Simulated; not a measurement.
# C2H8ClNSi: one molecule under many settings, part 2 of 2

Gaussian basis; the settings change from run to run. Earlier steps stand in the parts before.

**8. revPBE/cc-pVTZ**

Options: multiplicity 3, restricted open-shell orbitals, D4 dispersion, the search for lower states set to off.

File in.yaml:

```yaml
crystal:
  periodic: [false, false, false]
  atoms:
    - {symbol: C, position_ang: [-0.399599, -0.157466, 1.707857]}
    - {symbol: C, position_ang: [0.420059, 0.626800, 0.698340]}
    - {symbol: N, position_ang: [-0.170998, 0.676160, -0.627847]}
    - {symbol: Si, position_ang: [0.227134, -0.376287, -1.896991]}
    - {symbol: Cl, position_ang: [-0.428310, -2.333361, -1.662596]}
    - {symbol: H, position_ang: [-1.393321, 0.283076, 1.827798]}
    - {symbol: H, position_ang: [0.085914, -0.156445, 2.687217]}
    - {symbol: H, position_ang: [-0.527832, -1.192459, 1.384591]}
    - {symbol: H, position_ang: [1.415220, 0.180539, 0.603076]}
    - {symbol: H, position_ang: [0.580347, 1.648536, 1.060993]}
    - {symbol: H, position_ang: [-1.076669, 1.120691, -0.647956]}
    - {symbol: H, position_ang: [-0.411698, 0.126137, -3.132588]}
    - {symbol: H, position_ang: [1.700150, -0.480522, -1.986897]}
basis:
  gaussian: {orbitals: cc-pVTZ}
magnetization: {spin_polarized: false, initial_magnetization: 2}
hamiltonian: {xc: {name: revPBE}, dispersion: d4}
scf: {lower_state_search: off}
output: {forces: true}
```

The run is started by

```console
$ dft run in.yaml --threads 4 --pin off --events-out ev --progress --plain --max-ram 10444MiB
```

What it wrote:

```text
Functional definition: revPBE
  name "revPBE"
  cite "Zhang & Yang, Phys. Rev. Lett. 80, 890 (1998) doi:10.1103/PhysRevLett.80.890"
  cite "Perdew, Burke & Ernzerhof, Phys. Rev. Lett. 77, 3865 (1996) doi:10.1103/PhysRevLett.77.3865"
  parameter kappa = 1.245
  parameter beta = 0.06672455060314922
  exchange = pbe_x(kappa = kappa, mu = beta*pi^2/3)
  correlation = pbe_c(beta = beta)
these checks for a lower state are left out or cut short: stability, starts, cluster_reference, orbital_swaps, neighbouring_geometries, increment
1531 factors; their error is unknown
mean field evaluation 1: about -24065.0634 eV, gradient 9.0e1 eV
mean field evaluation 2: about -23879.4640 eV, gradient 2.4e2 eV
mean field evaluation 4: about -24083.7514 eV, gradient 3.1e1 eV
mean field evaluation 8: about -24087.9489 eV, gradient 3.1e0 eV
mean field evaluation 16: about -24087.9744 eV, gradient 5.0e-2 eV
mean field -24087.92388836 eV, -885.2148755161 hartree, gradient 1.9e-6 eV, S^2 2.000000; 0 other end points of the search recorded, 0 dependent functions left out
the calculation of the forces begins
reference -24087.92394916 eV, -885.2148777504 hartree; 30, 28 occupied and 240, 242 virtual orbitals, 1531 factors
Total energy: -24088.82565652 eV, -885.2480148847 hartree
Atom 0 at    -0.399599    -0.157466     1.707857 Å, force    -1.059586    -0.340390     0.264809 eV/Å
Atom 1 at     0.420059     0.626800     0.698340 Å, force     1.329374     0.007974    -0.498466 eV/Å
Atom 2 at    -0.170998     0.676160    -0.627847 Å, force     0.881324     0.531375     3.282431 eV/Å
Atom 3 at     0.227134    -0.376287    -1.896991 Å, force     1.821004    -2.192192    -2.876558 eV/Å
Atom 4 at    -0.428310    -2.333361    -1.662596 Å, force    -0.400948    -0.770343     0.072778 eV/Å
Atom 5 at    -1.393321     0.283076     1.827798 Å, force    -0.172242     0.067461    -0.004786 eV/Å
Atom 6 at     0.085914    -0.156445     2.687217 Å, force     0.339217     0.154796     0.109166 eV/Å
Atom 7 at    -0.527832    -1.192459     1.384591 Å, force     0.051708    -0.134296    -0.154273 eV/Å
Atom 8 at     1.415220     0.180539     0.603076 Å, force     0.065092    -0.131501    -0.136418 eV/Å
Atom 9 at     0.580347     1.648536     1.060993 Å, force    -0.395074     0.520696     0.006900 eV/Å
Atom 10 at    -1.076669     1.120691    -0.647956 Å, force    -2.354494     1.827852    -0.014759 eV/Å
Atom 11 at    -0.411698     0.126137    -3.132588 Å, force    -0.314670     0.252878     0.054640 eV/Å
Atom 12 at     1.700150    -0.480522    -1.986897 Å, force     0.209294     0.205689    -0.105466 eV/Å
Dipole moment:     0.274433     0.223630     0.521569 e Å
Checks for a lower state left out: stability, starts, cluster_reference, orbital_swaps, neighbouring_geometries, increment
```

Wall time 3.9 s (4 threads of Intel Xeon at 2.80GHz, shared host).

Largest force 4.049 eV/Å, dipole 3.03 D.

**9. RPBE/aug-cc-pVTZ**

This run has charge +1, multiplicity 2, restricted open-shell orbitals, finite nuclei, D3(BJ) with three-body dispersion, the search for lower states set to off.

Changes to in.yaml since step 8:

```diff
@@ -17,6 +17,6 @@
 basis:
-  gaussian: {orbitals: cc-pVTZ}
-magnetization: {spin_polarized: false, initial_magnetization: 2}
-hamiltonian: {xc: {name: revPBE}, dispersion: d4}
+  gaussian: {orbitals: aug-cc-pVTZ, nuclear_model: gaussian}
+total_charge: 1
+magnetization: {spin_polarized: false, initial_magnetization: 1}
+hamiltonian: {xc: {name: RPBE}, dispersion: d3bjatm}
 scf: {lower_state_search: off}
-output: {forces: true}
```

Same command.

What it wrote:

```text
Functional definition: RPBE
  name "RPBE"
  cite "Hammer, Hansen & Nørskov, Phys. Rev. B 59, 7413 (1999) doi:10.1103/PhysRevB.59.7413"
  cite "Perdew, Burke & Ernzerhof, Phys. Rev. Lett. 77, 3865 (1996) doi:10.1103/PhysRevLett.77.3865"
  parameter kappa = 0.804
  parameter beta = 0.06672455060314922
  exchange = rpbe_x(kappa = kappa, mu = beta*pi^2/3)
  correlation = pbe_c(beta = beta)
these checks for a lower state are left out or cut short: stability, starts, cluster_reference, orbital_swaps, neighbouring_geometries, increment
1789 factors; their error is unknown
mean field evaluation 1: about -24058.7033 eV, gradient 1.1e2 eV
mean field evaluation 2: about -23768.6779 eV, gradient 2.7e2 eV
mean field evaluation 4: about -24081.7833 eV, gradient 4.6e1 eV
mean field evaluation 8: about -24087.9770 eV, gradient 3.6e0 eV
mean field evaluation 16: about -24088.1213 eV, gradient 1.2e-1 eV
mean field -24088.06702813 eV, -885.2201358054 hartree, gradient 9.7e-7 eV, S^2 0.750000; 0 other end points of the search recorded, 0 dependent functions left out
reference -24088.06708661 eV, -885.2201379546 hartree; 29, 28 occupied and 393, 394 virtual orbitals, 1789 factors
Total energy: -24089.62916566 eV, -885.2775433007 hartree
Checks for a lower state left out: stability, starts, cluster_reference, orbital_swaps, neighbouring_geometries, increment
```

It took 7.5 s on 4 threads of Intel Xeon at 2.80GHz, shared host; peak memory 1 GiB.

**10. PBE/aug-cc-pVDZ**

This run has unrestricted orbitals, high accuracy.

Changes to in.yaml since step 9:

```diff
@@ -17,6 +17,6 @@
 basis:
-  gaussian: {orbitals: aug-cc-pVTZ, nuclear_model: gaussian}
-total_charge: 1
-magnetization: {spin_polarized: false, initial_magnetization: 1}
-hamiltonian: {xc: {name: RPBE}, dispersion: d3bjatm}
-scf: {lower_state_search: off}
+  gaussian: {orbitals: aug-cc-pVDZ}
+magnetization: {spin_polarized: true, initial_magnetization: 0}
+hamiltonian: {xc: {name: PBE}}
+accuracy: high
+output: {forces: true}
```

Same command.

What it wrote:

```text
Functional definition: PBE
  name "PBE"
  cite "Perdew, Burke & Ernzerhof, Phys. Rev. Lett. 77, 3865 (1996) doi:10.1103/PhysRevLett.77.3865"
  parent pbe
  parameter kappa = 0.804
  parameter beta = 0.06672455060314922
  exchange = pbe_x(kappa = kappa, mu = beta*pi^2/3)
  correlation = pbe_c(beta = beta)
3926 factors; integrals over basis functions are off by at most 3.9e-9 eV
mean field evaluation 1: about -24065.7790 eV, gradient 6.0e1 eV
mean field evaluation 2: about -23985.9822 eV, gradient 1.3e2 eV
mean field evaluation 4: about -24082.0053 eV, gradient 1.4e1 eV
mean field evaluation 8: about -24082.8969 eV, gradient 2.4e-1 eV
mean field evaluation 16: about -24082.8972 eV, gradient 1.9e-5 eV
mean field -24082.89721358 eV, -885.0301486249 hartree, gradient 9.9e-8 eV, S^2 0.000000; 0 other end points of the search recorded, 0 dependent functions left out
the calculation of the forces begins
reference -24082.89722449 eV, -885.0301490260 hartree; 29, 29 occupied and 166, 166 virtual orbitals, 3926 factors
Total energy: -24082.89722449 eV, -885.0301490260 hartree
Atom 0 at    -0.399599    -0.157466     1.707857 Å, force     0.042827     0.030343    -0.023213 eV/Å
Atom 1 at     0.420059     0.626800     0.698340 Å, force    -0.060497    -0.061970     0.109045 eV/Å
Atom 2 at    -0.170998     0.676160    -0.627847 Å, force     0.038794     0.620346     0.468573 eV/Å
Atom 3 at     0.227134    -0.376287    -1.896991 Å, force     0.328084    -0.053210    -0.725399 eV/Å
Atom 4 at    -0.428310    -2.333361    -1.662596 Å, force    -0.282533    -0.899016     0.071997 eV/Å
Atom 5 at    -1.393321     0.283076     1.827798 Å, force    -0.414938     0.181766     0.061897 eV/Å
Atom 6 at     0.085914    -0.156445     2.687217 Å, force     0.201099     0.002968     0.413277 eV/Å
Atom 7 at    -0.527832    -1.192459     1.384591 Å, force    -0.056280    -0.431960    -0.121899 eV/Å
Atom 8 at     1.415220     0.180539     0.603076 Å, force     0.416492    -0.180136    -0.048350 eV/Å
Atom 9 at     0.580347     1.648536     1.060993 Å, force     0.065615     0.434988     0.150958 eV/Å
Atom 10 at    -1.076669     1.120691    -0.647956 Å, force    -0.498283     0.237986    -0.030997 eV/Å
Atom 11 at    -0.411698     0.126137    -3.132588 Å, force    -0.171285     0.139405    -0.317271 eV/Å
Atom 12 at     1.700150    -0.480522    -1.986897 Å, force     0.390906    -0.021510    -0.008617 eV/Å
Dipole moment:    -0.014436     0.410941     0.245140 e Å
```

Run time: 14 s. Hardware: 4 threads of Intel Xeon at 2.80GHz, shared host; peak memory 1.2 GiB.

Largest force 0.945 eV/Å, dipole 2.30 D, ⟨S²⟩ 0.000.

**11. All runs side by side**

| level | charge | multiplicity | geometry | functions | energy (eV) | time |
| --- | --- | --- | --- | --- | --- | --- |
| wB97/def2-TZVPD | 0 | 1 | shaken | 272 | -24097.709 | 36 s |
| PBE/def2-TZVP | -1 | 2 | shaken | 215 | -24080.449 | 7 s |
| r2SCAN0/def2-mTZVP | 0 | 1 | relaxed | 125 | -24093.809 | 2.7 s |
| PBE/STO-3G | -1 | 2 | relaxed | 41 | -23800.337 | 3.1 s |
| revPBE0/def2-SVP | 0 | 1 | relaxed | 118 | -24082.713 | 1.9 s |
| HSE06/x2c-TZVPPall | 0 | 1 | relaxed | 289 | -24143.565 | 3.3 s |
| revPBE/cc-pVTZ | 0 | 3 | relaxed | 270 | -24088.826 | 3.9 s |
| RPBE/aug-cc-pVTZ | 1 | 2 | relaxed | 422 | -24089.629 | 7.5 s |
| PBE/aug-cc-pVDZ | 0 | 1 | relaxed | 195 | -24082.897 | 14 s |

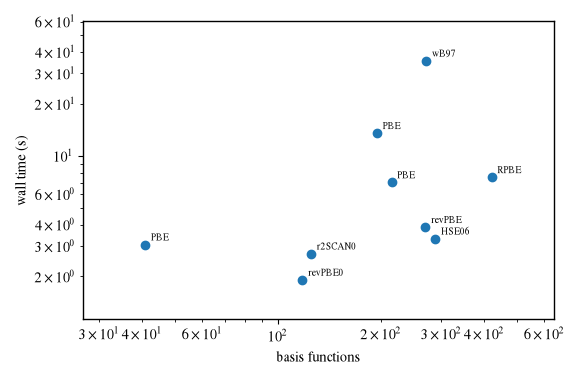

Wall time against the number of basis functions (shared host).

**12. What came out**

What follows sums up all 2 parts.

| quantity | value |
| --- | --- |
| runs | 9 |
| quickest | revPBE0/def2-SVP, 1.9 s |
| slowest | wB97/def2-TZVPD, 36 s |
| spread of total energies, same state and geometry | 60.9 eV |
| dipole, same state and geometry | 2.30 to 2.43 D |

What this shows: Run time spans a factor of 19, from revPBE0/def2-SVP to wB97/def2-TZVPD. The jobs differ in tasks and options as well as level. The totals spread over 61 eV; they can't be compared across methods or bases. Some of these runs are scalar-relativistic and others not, which shifts the totals of all-electron atoms past neon by several eV an atom and more; core potentials, where a basis has them, take the core out of the total altogether. At the PBE0-D4/def2-TZVP geometry and in the same state, the sound runs without point charges leave forces up to 0.95 eV/Å (PBE/aug-cc-pVDZ), against 3.9 eV/Å where the atoms were moved.
